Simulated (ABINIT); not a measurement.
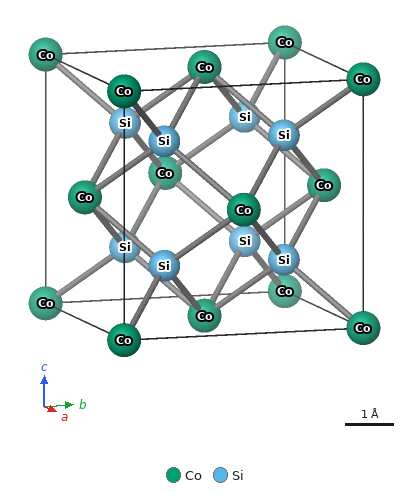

Fig. 1: The input geometry (ball-and-stick view of the cell 4 times as large as that of the calculation, set on its symmetry axes, seen slightly off an axis).

**CoSi2: geometry relaxation (part 1 of 3)**

The run: geometry relaxation of CoSi2 (Fm-3m, 3 atoms in the cell). Method and program: Kohn-Sham DFT of a periodic cell, LDA, HGH LDA, spin-polarised (ABINIT 10.8.3).

The structure derives from an entry of the Crystallography Open Database.

### The input
```
# Pseudopotentials
pp_dirpath "./"
pseudos "Co.hgh, Si.hgh"

# Structure
acell 3.78726392 3.78726392 3.78726392 Angstrom
rprim
     0.0000000000     0.7071067812     0.7071067812
     0.7071067812     0.0000000000     0.7071067812
     0.7071067812     0.7071067812     0.0000000000
ntypat 2
znucl 27 14
natom 3
typat 1 2 2
chkprim 0
chksymtnons 0
tolsym 1.0e-6
xred
            0.0            0.0            0.0
            3/4            3/4            3/4
            1/4            1/4            1/4

# Plane-wave basis
ecut 88.0
ecutsm 0.5

# k points
kptopt 1
ngkpt 7 7 7
nshiftk 1
shiftk 0.0 0.0 0.0

# Exchange and correlation
ixc 7

# Bands and occupations
nband 13
occopt 3
tsmear 0.05 eV

# Spin
nsppol 2
spinat
     0.0000000000     0.0000000000     2.0000000000
     0.0000000000     0.0000000000     0.0000000000
     0.0000000000     0.0000000000     0.0000000000

# SCF cycle
nstep 80
tolvrs 1.0e-12

# Output
iomode 3
prteig 0
prtebands 0
prtwf 0
prtden 0

# Relaxation
ionmov 2
optcell 2
ntime 50
tolmxf 2.0e-5
dilatmx 1.08
```

Run on 1 thread of Arm Neoverse V2, 24 GiB of memory available, shared host.

Launched with:
```bash
abinit run.abi > log 2>&1
```

### Log
```
.Version 10.8.3 of ABINIT
 Symmetries : space group Fm -3 m (#225); Bravais cF (face-center cubic)
================================================================================
 Values of the parameters that define the memory need of the present run
     intxc =       0    ionmov =       2      iscf =       7    lmnmax =       6
     lnmax =       6     mgfft =      72  mpssoang =       3    mqgrid =    3001
     natom =       3  nloc_mem =       1    nspden =       2   nspinor =       1
    nsppol =       2      nsym =      48    n1xccc =       0    ntypat =       2
    occopt =       3   xclevel =       1
       mpw =       12909          nfft =      373248          nkpt =          20
================================================================================
================================================================================

--------------------------------------------------------------------------------
------------- Echo of variables that govern the present computation ------------
--------------------------------------------------------------------------------
 -outvars: echo values of preprocessed input variables --------
            acell      7.1568915753E+00  7.1568915753E+00  7.1568915753E+00 Bohr
              amu      5.89332000E+01  2.80855000E+01
          chkprim           0
      chksymtnons           0
          dilatmx      1.08000000E+00
             ecut      8.80000000E+01 Hartree
           ecutsm      5.00000000E-01 Hartree
           ionmov           2
              ixc           7
         kptrlatt        7    0    0      0    7    0      0    0    7
          kptrlen      5.00982410E+01
            natom           3
            nband          13
            ngfft          72      72      72
             nkpt          20
           nspden           2
           nsppol           2
            nstep          80
             nsym          48
            ntime          50
           ntypat           2
           occopt           3
          optcell           2
           prtden           0
        prtebands           0
           prteig           0
            prtwf           0
            rprim      0.0000000000E+00  7.0710678120E-01  7.0710678120E-01
                       7.0710678120E-01  0.0000000000E+00  7.0710678120E-01
                       7.0710678120E-01  7.0710678120E-01  0.0000000000E+00
          spgroup         225
           spinat      0.0000000000E+00  0.0000000000E+00  2.0000000000E+00
                       0.0000000000E+00  0.0000000000E+00  0.0000000000E+00
                       0.0000000000E+00  0.0000000000E+00  0.0000000000E+00
           tolmxf      2.00000000E-05
           tolsym      1.00000000E-06
           tolvrs      1.00000000E-12
           tsmear      1.83746611E-03 Hartree
            typat      1  2  2
           xangst      0.0000000000E+00  0.0000000000E+00  0.0000000000E+00
                       4.0170000000E+00  4.0170000000E+00  4.0170000000E+00
                       1.3390000000E+00  1.3390000000E+00  1.3390000000E+00
            xcart      0.0000000000E+00  0.0000000000E+00  0.0000000000E+00
                       7.5910298478E+00  7.5910298478E+00  7.5910298478E+00
                       2.5303432826E+00  2.5303432826E+00  2.5303432826E+00
             xred      0.0000000000E+00  0.0000000000E+00  0.0000000000E+00
                       7.5000000000E-01  7.5000000000E-01  7.5000000000E-01
                       2.5000000000E-01  2.5000000000E-01  2.5000000000E-01
            znucl       27.00000   14.00000

================================================================================

 chkinp: Checking input parameters for consistency.

================================================================================
== DATASET  1 ==================================================================

--- !DatasetInfo
iteration_state: {dtset: 1, }
dimensions: {natom: 3, nkpt: 20, mband: 13, nsppol: 2, nspinor: 1, nspden: 2, mpw: 12909, }
cutoff_energies: {ecut:  88.0, pawecutdg:  -1.0, }
electrons: {nelect:   1.70000000E+01, charge:   0.00000000E+00, occopt:   3.00000000E+00, tsmear:   1.83746611E-03, }
meta: {optdriver: 0, ionmov: 2, optcell: 2, iscf: 7, paral_kgb: 0, }
...

 Exchange-correlation functional for the present dataset will be:
  LDA: Perdew-Wang 92 LSD fit to Ceperley-Alder data - ixc=7
  J.P.Perdew and Y.Wang, PRB 45, 13244 (1992)

 Real(R)+Recip(G) space primitive vectors, cartesian coordinates (Bohr,Bohr^-1):
 R(1)=  0.0000000  5.0606866  5.0606866  G(1)= -0.0988008  0.0988008  0.0988008
 R(2)=  5.0606866  0.0000000  5.0606866  G(2)=  0.0988008 -0.0988008  0.0988008
 R(3)=  5.0606866  5.0606866  0.0000000  G(3)=  0.0988008  0.0988008 -0.0988008
 Unit cell volume ucvol=  2.5921392E+02 bohr^3
 Angles (23,13,12)=  6.00000000E+01  6.00000000E+01  6.00000000E+01 degrees

 getcut: wavevector=  0.0000  0.0000  0.0000  ngfft=  72  72  72
         ecut(hartree)=    102.643   => boxcut(ratio)=   2.20586

 getcut : COMMENT -
  Note that boxcut > 2.2 ; recall that boxcut=Gcut(box)/Gcut(sphere) = 2
  is sufficient for exact treatment of convolution.
  Such a large boxcut is a waste : you could raise ecut
  e.g. ecut=  124.860732 Hartrees makes boxcut=2

--- Pseudopotential description ------------------------------------------------
- pspini: atom type   1  psp file is ./Co.hgh
  27.00000   9.00000     10605                znucl, zion, pspdat
    3    1    2    0      2001   0.00000      pspcod,pspxc,lmax,lloc,mmax,r2well

 pspatm : COMMENT -
  the projectors are not normalized,
  so that the KB energies are not consistent with
  definition in PRB44, 8503 (1991).
  However, this does not influence the results obtained hereafter.

- pspini: atom type   2  psp file is ./Si.hgh
  14.00000   4.00000     10605                znucl, zion, pspdat
    3    1    1    0      2001   0.00000      pspcod,pspxc,lmax,lloc,mmax,r2well

 pspatm : COMMENT -
  the projectors are not normalized,
  so that the KB energies are not consistent with
  definition in PRB44, 8503 (1991).
  However, this does not influence the results obtained hereafter.

   1.54188655E+02                                ecore*ucvol(ha*bohr**3)
--------------------------------------------------------------------------------

================================================================================

=== [ionmov= 2] Broyden-Fletcher-Goldfarb-Shanno method (forces)
================================================================================

--- Iteration: ( 1/50) Internal Cycle: (1/1)
--------------------------------------------------------------------------------

---SELF-CONSISTENT-FIELD CONVERGENCE--------------------------------------------

--- !BeginCycle
iteration_state: {dtset: 1, itime: 1, icycle: 1, }
solver: {iscf: 7, nstep: 80, nline: 4, wfoptalg: 0, }
tolerances: {tolvrs: 1.00E-12, }
...

     iter   Etot(hartree)      deltaE(h)  residm     vres2   difmagsph maxmagsph
 ETOT  1  -30.310037262823    -3.031E+01 1.194E+00 2.984E+05 1.171E-01 1.171E-01
 ETOT  2  -23.326968631760     6.983E+00 1.985E-01 6.688E+05 9.238E-02 2.468E-02
 ETOT  3  -35.522017335679    -1.220E+01 3.378E-01 2.188E+04 1.089E-01 1.336E-01
 ETOT  4  -36.047807574528    -5.258E-01 1.225E-01 1.140E+04 2.255E-02 1.110E-01
 ETOT  5  -36.199082420499    -1.513E-01 3.356E-02 1.810E+03 6.513E-03 1.176E-01
 ETOT  6  -36.131972978493     6.711E-02 9.836E-03 4.140E+03 2.539E-02 9.216E-02
 ETOT  7  -36.197858129732    -6.589E-02 3.674E-03 1.031E+03 1.021E-02 8.195E-02
 ETOT  8  -36.221550423687    -2.369E-02 4.291E-03 2.583E+00 1.886E-02 6.309E-02
 ETOT  9  -36.221510959371     3.946E-05 1.136E-03 4.073E+00 1.987E-02 4.322E-02
 ETOT 10  -36.221453494721     5.746E-05 4.376E-04 6.705E+00 2.104E-02 2.218E-02
 ETOT 11  -36.221622296885    -1.688E-04 5.599E-04 1.197E-01 1.560E-02 6.583E-03
 ETOT 12  -36.221624748120    -2.451E-06 2.968E-04 1.413E-02 6.420E-03 1.622E-04
 ETOT 13  -36.221625067353    -3.192E-07 3.681E-04 8.795E-05 3.530E-04 1.907E-04
 ETOT 14  -36.221625070528    -3.174E-09 1.475E-04 4.856E-07 1.657E-04 2.499E-05
 ETOT 15  -36.221625070550    -2.278E-11 1.520E-04 5.864E-09 2.031E-05 4.681E-06
 ETOT 16  -36.221625070541     9.400E-12 5.886E-05 2.546E-10 5.377E-06 6.961E-07
 ETOT 17  -36.221625070547    -6.196E-12 5.000E-05 1.431E-11 7.567E-07 6.059E-08
 ETOT 18  -36.221625070550    -3.155E-12 2.096E-05 5.781E-13 9.092E-09 6.968E-08

 At SCF step   18       vres2   =  5.78E-13 < tolvrs=  1.00E-12 =>converged.

 Cartesian components of stress tensor (hartree/bohr^3)
  sigma(1 1)=  3.39618118E-04  sigma(3 2)=  0.00000000E+00
  sigma(2 2)=  3.39618118E-04  sigma(3 1)=  0.00000000E+00
  sigma(3 3)=  3.39618118E-04  sigma(2 1)=  0.00000000E+00

--- !ResultsGS
iteration_state: {dtset: 1, itime: 1, icycle: 1, }
comment   : Summary of ground state results
lattice_vectors:
- [  0.0000000,   5.0606866,   5.0606866, ]
- [  5.0606866,   0.0000000,   5.0606866, ]
- [  5.0606866,   5.0606866,   0.0000000, ]
lattice_lengths: [   7.15689,    7.15689,    7.15689, ]
lattice_angles: [ 60.000,  60.000,  60.000, ] # degrees, (23, 13, 12)
lattice_volume:   2.5921392E+02
convergence: {deltae: -3.155E-12, res2:  5.781E-13, residm:  2.096E-05, diffor: null, }
etotal    :  -3.62216251E+01
entropy   :   0.00000000E+00
fermie    :   3.82809118E-01
cartesian_stress_tensor: # hartree/bohr^3
- [  3.39618118E-04,   0.00000000E+00,   0.00000000E+00, ]
- [  0.00000000E+00,   3.39618118E-04,   0.00000000E+00, ]
- [  0.00000000E+00,   0.00000000E+00,   3.39618118E-04, ]
pressure_GPa:  -9.9919E+00
xred      :
- [  0.0000E+00,   0.0000E+00,   0.0000E+00, Co]
- [  7.5000E-01,   7.5000E-01,   7.5000E-01, Si]
- [  2.5000E-01,   2.5000E-01,   2.5000E-01, Si]
cartesian_forces: # hartree/bohr
- [ -0.00000000E+00,  -0.00000000E+00,  -0.00000000E+00, ]
- [ -0.00000000E+00,  -0.00000000E+00,  -0.00000000E+00, ]
- [ -0.00000000E+00,  -0.00000000E+00,  -0.00000000E+00, ]
force_length_stats: {min:   0.00000000E+00, max:   0.00000000E+00, mean:   0.00000000E+00, }
...

 Integrated electronic and magnetization densities in atomic spheres:
 ------------------------------------------------------------------------------------------------------------
 Radius=ratsph(iatom), smearing ratsm=  0.0000. Diff(up-dn)=approximate z local magnetic moment.
    Atom    Radius    up_density   dn_density  Total(up+dn)  Diff(up-dn)
    1 Co   2.00000     3.789599     3.789599      7.579198    -0.000000
    2 Si   2.00000     0.880601     0.880601      1.761203     0.000000
    3 Si   2.00000     0.880601     0.880601      1.761203     0.000000
 ------------------------------------------------------------------------------------------------------------
  Sum:                 5.550802     5.550802     11.101604    -0.000000
 Total magnetization (from the atomic spheres):               -0.000000
 Total magnetization (exact up - dn):                         -0.000000

---OUTPUT-----------------------------------------------------------------------

 Cartesian coordinates (xcart) [bohr]
  0.00000000000000E+00  0.00000000000000E+00  0.00000000000000E+00
  7.59102984784553E+00  7.59102984784553E+00  7.59102984784553E+00
  2.53034328261518E+00  2.53034328261518E+00  2.53034328261518E+00
 Reduced coordinates (xred)
  0.00000000000000E+00  0.00000000000000E+00  0.00000000000000E+00
  7.50000000000000E-01  7.50000000000000E-01  7.50000000000000E-01
  2.50000000000000E-01  2.50000000000000E-01  2.50000000000000E-01
 Cartesian forces (fcart) [Ha/bohr]; max,rms= 0.00000E+00 0.00000E+00 (free atoms)
 -0.00000000000000E+00 -0.00000000000000E+00 -0.00000000000000E+00
 -0.00000000000000E+00 -0.00000000000000E+00 -0.00000000000000E+00
 -0.00000000000000E+00 -0.00000000000000E+00 -0.00000000000000E+00
 Gradient of E wrt nuclear positions in reduced coordinates (gred)
  0.00000000000000E+00  0.00000000000000E+00  0.00000000000000E+00
  0.00000000000000E+00  0.00000000000000E+00  0.00000000000000E+00
  0.00000000000000E+00  0.00000000000000E+00  0.00000000000000E+00
 Scale of Primitive Cell (acell) [bohr]
  7.15689157533192E+00  7.15689157533192E+00  7.15689157533192E+00
 Real space primitive translations (rprimd) [bohr]
  0.00000000000000E+00  5.06068656523035E+00  5.06068656523035E+00
  5.06068656523035E+00  0.00000000000000E+00  5.06068656523035E+00
  5.06068656523035E+00  5.06068656523035E+00  0.00000000000000E+00
 Unitary Cell Volume (ucvol) [Bohr^3]=  2.59213917560687E+02
 Angles (23,13,12)= [degrees]
  6.00000000000000E+01  6.00000000000000E+01  6.00000000000000E+01
 Lengths [Bohr]
  7.15689157546808E+00  7.15689157546808E+00  7.15689157546808E+00
 Stress tensor in cartesian coordinates (strten) [Ha/bohr^3]
  3.39618117795768E-04  0.00000000000000E+00  0.00000000000000E+00
  0.00000000000000E+00  3.39618117795767E-04  0.00000000000000E+00
  0.00000000000000E+00  0.00000000000000E+00  3.39618117795767E-04
 Total energy (etotal) [Ha]= -3.62216250705504E+01

--- Iteration: ( 2/50) Internal Cycle: (1/1)
--------------------------------------------------------------------------------

---SELF-CONSISTENT-FIELD CONVERGENCE--------------------------------------------

--- !BeginCycle
iteration_state: {dtset: 1, itime: 2, icycle: 1, }
solver: {iscf: 7, nstep: 80, nline: 4, wfoptalg: 0, }
tolerances: {tolvrs: 1.00E-12, }
...
```
